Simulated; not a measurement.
# CH5AlOSi: single points with varied inputs, part 2 of 2

Gaussian basis; the settings change from run to run. The steps go on from the part before.

## (7) wPBEh/def2-SVP

Options: charge -1, multiplicity 2, atoms shaken by 0.15 Å, the search for lower states set to off.

The input, in.yaml:

```yaml
crystal:
  periodic: [false, false, false]
  atoms:
    - {symbol: C, position_ang: [-0.138725, 0.855713, -0.542270]}
    - {symbol: O, position_ang: [0.387123, 0.100033, -1.009174]}
    - {symbol: Si, position_ang: [0.829578, -1.052622, -0.023693]}
    - {symbol: Al, position_ang: [-0.794394, 0.090708, 1.156839]}
    - {symbol: H, position_ang: [-1.158393, 0.944999, -1.455846]}
    - {symbol: H, position_ang: [0.212826, 1.832470, -0.300286]}
    - {symbol: H, position_ang: [2.260818, -1.385759, 0.624994]}
    - {symbol: H, position_ang: [0.639055, -2.697417, -0.190781]}
    - {symbol: H, position_ang: [-1.800526, 0.671629, 2.699678]}
basis:
  gaussian: {orbitals: def2-SVP}
total_charge: -1
magnetization: {spin_polarized: true, initial_magnetization: 1}
hamiltonian: {xc: {name: wPBEh}}
scf: {lower_state_search: off}
output: {forces: true}
```

Started as:

```
$ dft run in.yaml --threads 2 --pin off --events-out ev --progress --plain --max-ram 4352MiB
```

Standard output, shortened:

```text
Functional definition: wPBEh
  name "wPBEh"
  cite "Heyd, Scuseria & Ernzerhof, J. Chem. Phys. 118, 8207 (2003) doi:10.1063/1.1564060"
  cite "Krukau, Vydrov, Izmaylov & Scuseria, J. Chem. Phys. 125, 224106 (2006) doi:10.1063/1.2404663"
  cite "Heyd & Scuseria, J. Chem. Phys. 120, 7274 (2004) doi:10.1063/1.1668634"
  cite "Ernzerhof & Perdew, J. Chem. Phys. 109, 3313 (1998) doi:10.1063/1.476928"
  cite "Perdew, Burke & Ernzerhof, Phys. Rev. Lett. 77, 3865 (1996) doi:10.1103/PhysRevLett.77.3865"
  parent pbe
[...]
858 factors; integrals over basis functions are off by at most 1.3e-3 eV
92 factors; integrals over basis functions are off by at most 5.4e-7 eV
[...]
mean field -17615.22177380 eV, -647.3474601612 hartree, gradient 5.4e-6 eV, S^2 0.757243; 0 other end points of the search recorded, 0 dependent functions left out
[...]
Atom 0 at    -0.138725     0.855713    -0.542270 Å, force   -26.181658    29.745344    14.036576 eV/Å
Atom 1 at     0.387123     0.100033    -1.009174 Å, force    23.930253   -28.150807   -21.152940 eV/Å
Atom 2 at     0.829578    -1.052622    -0.023693 Å, force     2.181121    -7.754319     6.162348 eV/Å
Atom 3 at    -0.794394     0.090708     1.156839 Å, force    -2.745410     0.298988     3.153182 eV/Å
Atom 4 at    -1.158393     0.944999    -1.455846 Å, force     0.631688     1.821846     2.116636 eV/Å
Atom 5 at     0.212826     1.832470    -0.300286 Å, force     1.025133     2.191655    -0.644798 eV/Å
Atom 6 at     2.260818    -1.385759     0.624994 Å, force    -0.146642     0.921995    -1.247867 eV/Å
Atom 7 at     0.639055    -2.697417    -0.190781 Å, force     0.123667     1.436261    -1.129661 eV/Å
Atom 8 at    -1.800526     0.671629     2.699678 Å, force     1.181849    -0.510963    -1.293477 eV/Å
Dipole moment:     0.750175    -0.019425    -0.678689 e Å
Checks for a lower state left out: stability, starts, cluster_reference, orbital_swaps, neighbouring_geometries, increment
```

Run time: 3.1 s. Hardware: 2 threads of Arm Neoverse V1, shared host; peak memory 0.4 GiB.

Largest force 42.574 eV/Å, ⟨S²⟩ 0.757.

## (8) B97M-V/pcseg-2

Set apart from the defaults: multiplicity 3, atoms shaken by 0.15 Å, a point charge of -1.00 e beside it, high accuracy.

The input, in.yaml:

```yaml
crystal:
  periodic: [false, false, false]
  atoms:
    - {symbol: C, position_ang: [-0.275840, 1.087571, -0.506326]}
    - {symbol: O, position_ang: [0.620131, -0.301657, -1.161980]}
    - {symbol: Si, position_ang: [0.980093, -1.264871, 0.021572]}
    - {symbol: Al, position_ang: [-0.774527, 0.194864, 0.927469]}
    - {symbol: H, position_ang: [-0.938703, 0.996369, -1.562760]}
    - {symbol: H, position_ang: [0.292536, 2.011253, -0.628561]}
    - {symbol: H, position_ang: [2.092022, -1.508420, 0.737152]}
    - {symbol: H, position_ang: [0.210684, -2.656757, -0.350125]}
    - {symbol: H, position_ang: [-1.847872, 0.570696, 2.321607]}
basis:
  gaussian: {orbitals: pcseg-2, point_charges: [{charge: -1.00, position_ang: [5.722, 0.510, -0.478]}]}
magnetization: {spin_polarized: true, initial_magnetization: 2}
hamiltonian: {xc: {name: B97M-V}}
accuracy: high
output: {forces: true}
```

Same command.

Standard output, shortened:

```text
Functional definition: B97M-V
  name "B97M-V"
  cite "Mardirossian & Head-Gordon, J. Chem. Phys. 142, 074111 (2015) doi:10.1063/1.4907719"
  cite "Becke, J. Chem. Phys. 107, 8554 (1997) doi:10.1063/1.475007"
  cite "Vydrov & Van Voorhis, J. Chem. Phys. 133, 244103 (2010) doi:10.1063/1.3521275"
  # Of w^i u^j: cxij and so on, Table III.
[...]
  gx(w, u) = cx00 + cx01*u + cx02*u^2 + (cx10 + cx11*u)*w
  gss(w, u) = css00 + css02*u^2 + css10*w + (css32*w^3 + css42*w^4)*u^2
  gos(w, u) = cos00 + cos01*u + cos03*u^3 + cos10*w + cos32*w^3*u^2
[...]
      + integral(e_c_pw_mod_opposite_spin*gos(b97_w_opposite, b97_u_opposite)) + vv10(b, c)
3649 factors; integrals over basis functions are off by at most 3.6e-8 eV
[...]
mean field -17631.88450749 eV, -647.9598043296 hartree, gradient 3.8e-8 eV, S^2 2.004401; 4 other end points of the search recorded, 0 dependent functions left out
[...]
Total energy: -17631.88451553 eV, -647.9598046251 hartree
Atom 0 at    -0.275840     1.087571    -0.506326 Å, force    -0.282346     1.297459    -7.180327 eV/Å
Atom 1 at     0.620131    -0.301657    -1.161980 Å, force    -0.010086     2.019142    -0.314217 eV/Å
Atom 2 at     0.980093    -1.264871     0.021572 Å, force    -3.128713    -2.743513    -1.242087 eV/Å
Atom 3 at    -0.774527     0.194864     0.927469 Å, force    -3.153838    -1.263361     4.698336 eV/Å
Atom 4 at    -0.938703     0.996369    -1.562760 Å, force     1.487872     0.532453     2.935872 eV/Å
Atom 5 at     0.292536     2.011253    -0.628561 Å, force     0.089890    -0.299779     0.077035 eV/Å
Atom 6 at     2.092022    -1.508420     0.737152 Å, force     2.732717    -0.334182     1.535543 eV/Å
Atom 7 at     0.210684    -2.656757    -0.350125 Å, force     1.027059     1.206693     0.502602 eV/Å
Atom 8 at    -1.847872     0.570696     2.321607 Å, force     1.337008    -0.368074    -1.039320 eV/Å
Dipole moment:     0.762180     0.015963    -0.111823 e Å
```

Run time: 2.4 min. Hardware: 2 threads of Arm Neoverse V1, shared host; peak memory 1.8 GiB.

Largest force 7.302 eV/Å, dipole 3.70 D, ⟨S²⟩ 2.004.

## (9) r2SCAN50/def2-SVP

This run has charge +1, multiplicity 2, density fitting with cc-pVTZ-jkfit, high accuracy.

The input, in.yaml:

```yaml
crystal:
  periodic: [false, false, false]
  atoms:
    - {symbol: C, position_ang: [-0.309925, 1.022509, -0.653461]}
    - {symbol: O, position_ang: [0.621057, -0.021319, -1.022882]}
    - {symbol: Si, position_ang: [0.767844, -1.223925, 0.135822]}
    - {symbol: Al, position_ang: [-0.858785, 0.279341, 1.121081]}
    - {symbol: H, position_ang: [-1.090163, 1.097597, -1.420084]}
    - {symbol: H, position_ang: [0.213334, 1.986033, -0.642954]}
    - {symbol: H, position_ang: [2.177739, -1.338349, 0.614965]}
    - {symbol: H, position_ang: [0.422400, -2.560607, -0.433275]}
    - {symbol: H, position_ang: [-1.855098, 0.712420, 2.283689]}
basis:
  gaussian: {orbitals: def2-SVP, fitting: {mean_field: cc-pVTZ-jkfit}}
total_charge: 1
magnetization: {spin_polarized: true, initial_magnetization: 1}
hamiltonian: {xc: {name: r2SCAN50}}
accuracy: high
```

Launched as before.

Standard output, shortened:

```text
Functional definition: r2SCAN50
  name "r2SCAN50"
  cite "Bursch, Neugebauer, Ehlert & Grimme, J. Chem. Phys. 156, 134105 (2022) doi:10.1063/5.0086040"
  cite "Furness, Kaplan, Ning, Perdew & Sun, J. Phys. Chem. Lett. 11, 8208 (2020) doi:10.1021/acs.jpclett.0c02405"
  cite "Furness, Kaplan, Ning, Perdew & Sun, J. Phys. Chem. Lett. 11, 9248 (2020) doi:10.1021/acs.jpclett.0c03077"
  parent r2scan
[...]
550 factors; integrals over basis functions are off by at most 1.3e-1 eV
[...]
mean field -17618.69373452 eV, -647.4750523642 hartree, gradient 6.8e-8 eV, S^2 0.761970; 4 other end points of the search recorded, 0 dependent functions left out
reference -17618.69373605 eV, -647.4750524204 hartree; 23, 22 occupied and 66, 67 virtual orbitals, 550 factors
Total energy: -17618.69373605 eV, -647.4750524204 hartree
```

It took 24 s on 2 threads of Arm Neoverse V1, shared host; peak memory 0.43 GiB.

⟨S²⟩ 0.762.

## (10) RPBE/cc-pVTZ

This run has a point charge of -1.00 e beside it, D4 dispersion.

in.yaml: that of step 9 with these lines changed.

```diff
@@ -13,6 +13,4 @@
 basis:
-  gaussian: {orbitals: def2-SVP, fitting: {mean_field: cc-pVTZ-jkfit}}
-total_charge: 1
-magnetization: {spin_polarized: true, initial_magnetization: 1}
-hamiltonian: {xc: {name: r2SCAN50}}
-accuracy: high
+  gaussian: {orbitals: cc-pVTZ, point_charges: [{charge: -1.00, position_ang: [5.275, -0.218, -0.181]}]}
+hamiltonian: {xc: {name: RPBE}, dispersion: d4}
+output: {forces: true}
```

The command is unchanged.

Standard output, shortened:

```text
Functional definition: RPBE
  name "RPBE"
  cite "Hammer, Hansen & Nørskov, Phys. Rev. B 59, 7413 (1999) doi:10.1103/PhysRevB.59.7413"
  cite "Perdew, Burke & Ernzerhof, Phys. Rev. Lett. 77, 3865 (1996) doi:10.1103/PhysRevLett.77.3865"
[...]
1179 factors; their error is unknown
[...]
mean field -17639.65419166 eV, -648.2453349566 hartree, gradient 2.7e-5 eV, S^2 0.000000; 0 other end points of the search recorded, 0 dependent functions left out
[...]
reference -17639.65423957 eV, -648.2453367173 hartree; 23, 23 occupied and 175, 175 virtual orbitals, 1179 factors
Total energy: -17640.31101110 eV, -648.2694726255 hartree
Atom 0 at    -0.309925     1.022509    -0.653461 Å, force    -0.136317     0.266085    -0.015473 eV/Å
Atom 1 at     0.621057    -0.021319    -1.022882 Å, force     0.001237     0.308619    -0.725732 eV/Å
Atom 2 at     0.767844    -1.223925     0.135822 Å, force     0.569362    -0.518543     0.590091 eV/Å
Atom 3 at    -0.858785     0.279341     1.121081 Å, force     0.110082    -0.204584     0.081956 eV/Å
Atom 4 at    -1.090163     1.097597    -1.420084 Å, force    -0.256262     0.060002    -0.221021 eV/Å
Atom 5 at     0.213334     1.986033    -0.642954 Å, force     0.126948     0.250402     0.005563 eV/Å
Atom 6 at     2.177739    -1.338349     0.614965 Å, force     0.093891    -0.015417     0.108786 eV/Å
Atom 7 at     0.422400    -2.560607    -0.433275 Å, force    -0.199310    -0.283102    -0.127131 eV/Å
Atom 8 at    -1.855098     0.712420     2.283689 Å, force    -0.260072     0.149545     0.256695 eV/Å
Dipole moment:     0.163453     0.094592     0.170020 e Å
```

Wall time 3.3 s (2 threads of Arm Neoverse V1, shared host); peak memory 0.4 GiB.

Largest force 0.970 eV/Å, dipole 1.22 D.

## (11) All runs side by side

| level | charge | multiplicity | geometry | functions | energy (eV) | time |
| --- | --- | --- | --- | --- | --- | --- |
| B3LYP5/cc-pVTZ | 0 | 1 | shaken | 198 | -17637.563 | 5.5 s |
| BLYP/aug-cc-pVTZ | 0 | 3 | shaken | 307 | -17633.739 | 27 s |
| wB97X-V/def2-mTZVP | 0 | 1 | relaxed | 102 | -17637.162 | 6.5 s |
| revPBE/def2-mTZVPP | 0 | 1 | shaken | 117 | -17636.520 | 7.5 s |
| CCSD(T)/def2-mTZVPP | 1 | 2 | scaled | 117 | -17592.270 | 4.8 min |
| wPBEh/def2-SVP | -1 | 2 | shaken | 89 | -17615.222 | 3.1 s |
| B97M-V/pcseg-2 | 0 | 3 | shaken, point charge | 198 | -17631.885 | 2.4 min |
| r2SCAN50/def2-SVP | 1 | 2 | relaxed | 89 | -17618.694 | 24 s |
| RPBE/cc-pVTZ | 0 | 1 | relaxed, point charge | 198 | -17640.311 | 3.3 s |

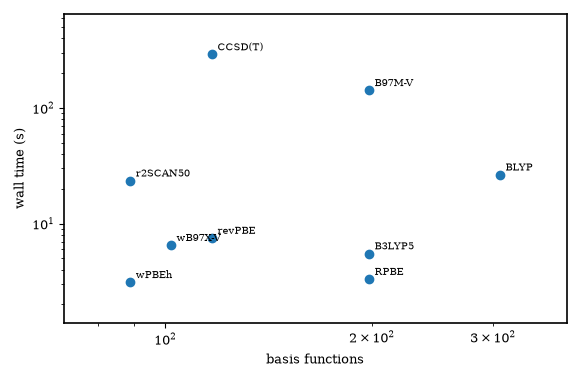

Wall time against the number of basis functions (shared host).

## (12) What came out

What follows sums up all 2 parts.

```
quantity                         value
    runs                             9
quickest         wPBEh/def2-SVP, 3.1 s
 slowest  CCSD(T)/def2-mTZVPP, 4.8 min
```

**Reading.** The runs differ in state or geometry as well as level, so their energies can't be set against each other. CCSD(T)/def2-mTZVPP took 93 times as long as wPBEh/def2-SVP. The jobs differ in tasks and options as well as level.
